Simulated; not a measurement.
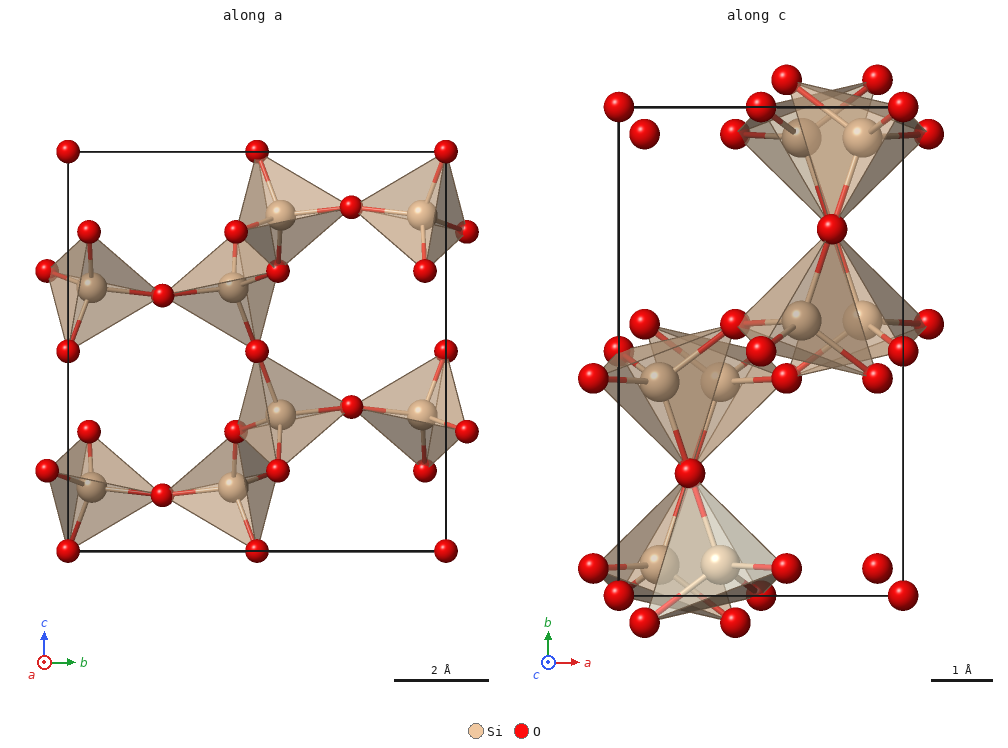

Drawn in the polyhedral manner and seen along the a axis and along the c axis. The conventional unit cell is outlined; an atom on or near a face, edge or corner is repeated at each equivalent position. Some neighbours outside the box are added.

SiO2, space group Pccn (No. 56), a = 4.69 Å, b = 8.06 Å, c = 8.52 Å, α = 90.00°, β = 90.00°, γ = 90.00°.

Theory: DFT LDA, scalar-relativistic, plane waves, PAW. Numerical settings: cutoff 420 eV, a 6×4×4 grid in reciprocal space, Gaussian smearing of 0.02 eV, no spin polarisation.

### Classify it as metallic or gapped, with the value.

An insulator at this level, with a gap of 5.55 eV on the k-mesh (the true edges may lie between mesh points, so the gap can be somewhat smaller).

Starting structure: a structure listed in the Materials Project. Earlier steps of the study, as a rule a relaxation of our own, may have changed the cell and positions, so they can lie some per cent off the listed ones. An electronic-structure calculation with the program was run on it.

The run behind this (24 atoms in its input) took 8.8 min of wall time on 4 threads of virtual AMD Turin (Zen 5), with a peak memory of 5.7 GiB. Command: `dft run input.yaml --threads 4 --pin off --max-ram 10240MiB --backend cpu --events-out ev --progress --plain --runs-dir out`. The host was shared, and the program was a development build.
